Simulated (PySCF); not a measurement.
# NClO (nitrosyl chloride): BLYP/cc-pVTZ

What is the vertical ionisation energy of NClO (nitrosyl chloride) at BLYP/cc-pVTZ? 

The results are computed with PySCF 2.14.0.

1 further run of the same task is left out (set aside as unsound or not needed).

**What was measured.**

NIST CCCBDB quotes, for the gas: dipole moment 1.9 D.

The results are compared with them further down.

## 1. The structure to begin with

NClO: 3 atoms, total charge 0, spin state singlet. SMILES: `O=NCl`. Geometry: relaxed at PBE0-D4/def2-TZVP.

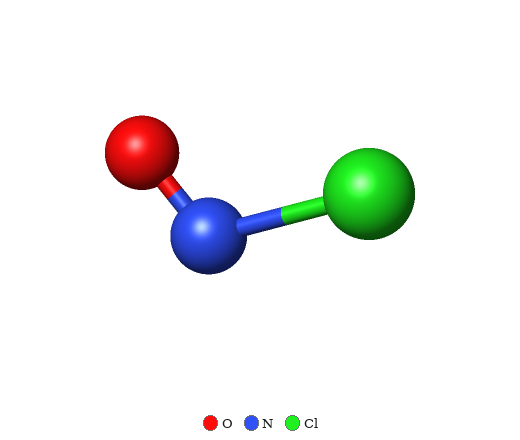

The structure, seen from a chosen angle (oxygen red, nitrogen blue, chlorine green).

## 2. The energy at BLYP/cc-pVTZ

calc.py reads:

```python
from pyscf import gto, dft

mol = gto.Mole()
mol.atom = [
    ('O', (1.000080, -0.338330, 0.513880)),
    ('N', (0.052050, -0.599550, -0.035840)),
    ('Cl', (-1.052130, 0.937900, -0.478040)),
]
mol.basis = 'cc-pvtz'
mol.verbose = 3
mol.charge = 0
mol.max_memory = 1860
mol.spin = 0
mol.build()

mf = dft.RKS(mol)
mf.xc = 'blyp'
mf.grids.level = 5
mf.conv_tol = 1e-10
mf.kernel()
if not mf.converged:
    mf = mf.newton().run(mf.mo_coeff, mf.mo_occ)

e_final = mf.e_tot
print('E(%s) = %.9f' % ('BLYP', e_final))
```

Run with:

```
$ OMP_NUM_THREADS=1 python calc.py
```

The log of the run:

```text
converged SCF energy = -590.162603904973
E(BLYP) = -590.162603905
```

Run time: 11 s. Hardware: 1 thread of Arm Neoverse V1, shared host; peak memory 0.45 GiB.

## 3. The doublet cation

input.py reads:

```python
from pyscf import gto, dft

molecule = gto.M(
    atom='''
O        1.000080      -0.338330       0.513880
N        0.052050      -0.599550      -0.035840
Cl      -1.052130       0.937900      -0.478040
''',
    spin=1,
    max_memory=1860,
    charge=1,
    basis='cc-pvtz',
    verbose=4,
)

mf = dft.UKS(molecule, xc='blyp')
mf.grids.level = 5
mf.conv_tol = 1e-10
mf.kernel()
if not mf.converged:
    mf = mf.newton().run(mf.mo_coeff, mf.mo_occ)

e_tot = mf.e_tot
print('Final energy', e_tot)
```

Run with:

```
$ OMP_NUM_THREADS=1 python input.py
```

The log of the run:

```text
PySCF version 2.14.0

[INPUT] num. atoms = 3
[INPUT] num. electrons = 31
[INPUT] charge = 1
[INPUT] spin (= nelec alpha-beta = 2S) = 1
[INPUT] symmetry False subgroup None
[INPUT] Mole.unit = angstrom
[INPUT] Symbol           X                Y                Z      unit          X                Y                Z       unit  Magmom
[INPUT]  1 O      1.000080000000  -0.338330000000   0.513880000000 AA    1.889877302655  -0.639351039724   0.971092460891 Bohr   0.0
[INPUT]  2 N      0.052050000000  -0.599550000000  -0.035840000000 AA    0.098360244784  -1.132985297983  -0.067727784304 Bohr   0.0
[INPUT]  3 Cl    -1.052130000000   0.937900000000  -0.478040000000 AA   -1.988237547439   1.772374132230  -0.903364676587 Bohr   0.0

nuclear repulsion = 86.2494625031143
number of shells = 27
number of NR pGTOs = 143
number of NR cGTOs = 94
basis = cc-pvtz
ecp = {}

******** <class 'pyscf.dft.uks.UKS'> ********
method = UKS
initial guess = minao
damping factor = 0
level_shift factor = 0
DIIS = <class 'pyscf.scf.diis.CDIIS'>
diis_start_cycle = 1
diis_space = 8
diis_damp = 0
SCF conv_tol = 1e-10
SCF conv_tol_grad = None
SCF max_cycles = 50
direct_scf = True
direct_scf_tol = 1e-13
number electrons alpha = 16  beta = 15
XC library pyscf.dft.libxc version 7.0.0
    S. Lehtola, C. Steigemann, M. J.T. Oliveira, and M. A.L. Marques.,  SoftwareX 7, 1–5 (2018)
XC functionals = blyp
    A. D. Becke.,  Phys. Rev. A 38, 3098 (1988)
    C. Lee, W. Yang, and R. G. Parr.,  Phys. Rev. B 37, 785 (1988)
    B. Miehlich, A. Savin, H. Stoll, and H. Preuss.,  Chem. Phys. Lett. 157, 200 (1989)
radial grids:
    Treutler-Ahlrichs [JCP 102, 346 (1995); DOI:10.1063/1.469408] (M4) radial grids

becke partition: Becke, JCP 88, 2547 (1988); DOI:10.1063/1.454033
pruning grids: <function nwchem_prune>
grids dens level: 5
symmetrized grids: False
atomic radii adjust function: <function treutler_atomic_radii_adjust>
small_rho_cutoff = 0
Set gradient conv threshold to 1e-05
tot grids = 128144
init E= -590.493903906328
[... the frontier-level lines of each cycle are left out ...]


cycle= 1 E= -589.577308300097  delta_E= 0.917  |g|= 0.612  |ddm|= 1.17
cycle= 2 E= -586.084457953611  delta_E= 3.49  |g|= 2.44  |ddm|= 1.63
cycle= 3 E= -588.858195393588  delta_E= -2.77  |g|= 1.48  |ddm|= 1.61
cycle= 4 E= -589.414083765475  delta_E= -0.556  |g|= 0.788  |ddm|= 1.15
cycle= 5 E= -589.642086979965  delta_E= -0.228  |g|= 0.433  |ddm|= 0.258
cycle= 6 E= -589.754354433641  delta_E= -0.112  |g|= 0.0542  |ddm|= 0.547
cycle= 7 E= -589.755502489468  delta_E= -0.00115  |g|= 0.0302  |ddm|= 0.0929
cycle= 8 E= -589.756024384777  delta_E= -0.000522  |g|= 0.0161  |ddm|= 0.0711
cycle= 9 E= -589.756097449508  delta_E= -7.31e-05  |g|= 0.0124  |ddm|= 0.0111
cycle= 10 E= -589.756183076712  delta_E= -8.56e-05  |g|= 0.00399  |ddm|= 0.00873
cycle= 11 E= -589.756186728634  delta_E= -3.65e-06  |g|= 0.00289  |ddm|= 0.00469
cycle= 12 E= -589.756191868281  delta_E= -5.14e-06  |g|= 0.000622  |ddm|= 0.00197
cycle= 13 E= -589.756192055311  delta_E= -1.87e-07  |g|= 0.000308  |ddm|= 0.000357
cycle= 14 E= -589.756192105811  delta_E= -5.05e-08  |g|= 9.12e-05  |ddm|= 0.000206
cycle= 15 E= -589.756192110781  delta_E= -4.97e-09  |g|= 2.1e-05  |ddm|= 6.49e-05
cycle= 16 E= -589.75619211103  delta_E= -2.49e-10  |g|= 6.2e-06  |ddm|= 2.33e-05
cycle= 17 E= -589.756192111054  delta_E= -2.34e-11  |g|= 1.15e-06  |ddm|= 6.5e-06
Extra cycle  E= -589.756192111043  delta_E= 1.14e-11  |g|= 4.36e-06  |ddm|= 5.66e-06
converged SCF energy = -589.756192111043  <S^2> = 0.75643405  2S+1 = 2.0064237
Final energy -589.7561921110425
```

Wall time 25 s (1 thread of Arm Neoverse V1, shared host); peak memory 0.47 GiB.

## 4. What came out

At BLYP/cc-pVTZ:

```
                                          quantity          value
                        singlet NClO: total energy  -590.16260 Eh
                       singlet NClO: dipole moment         1.63 D
                         singlet NClO: HOMO energy       -7.09 eV
                         singlet NClO: LUMO energy       -4.58 eV
                       singlet NClO: HOMO–LUMO gap        2.51 eV
                      doublet cation: total energy  -589.75619 Eh
doublet cation: HOMO energy (highest over α and β)      -15.55 eV
 doublet cation: LUMO energy (lowest over α and β)      -15.04 eV
                              doublet cation: ⟨S²⟩          0.756
vertical ionisation energy (to the doublet cation)      11.059 eV
```

In words: Removing an electron at fixed nuclei costs 11.06 eV (255 kcal/mol). −ε(HOMO) before ionisation, 7.09 eV, is 3.97 eV below this ionisation energy. At BLYP/cc-pVTZ: The measured dipole moment is 1.90 D (NIST CCCBDB); the computed value is 0.27 D (14 %) too low. Mulliken charges (doublet cation) run from +0.28 on O1 to +0.42 on Cl3; they depend strongly on the basis.
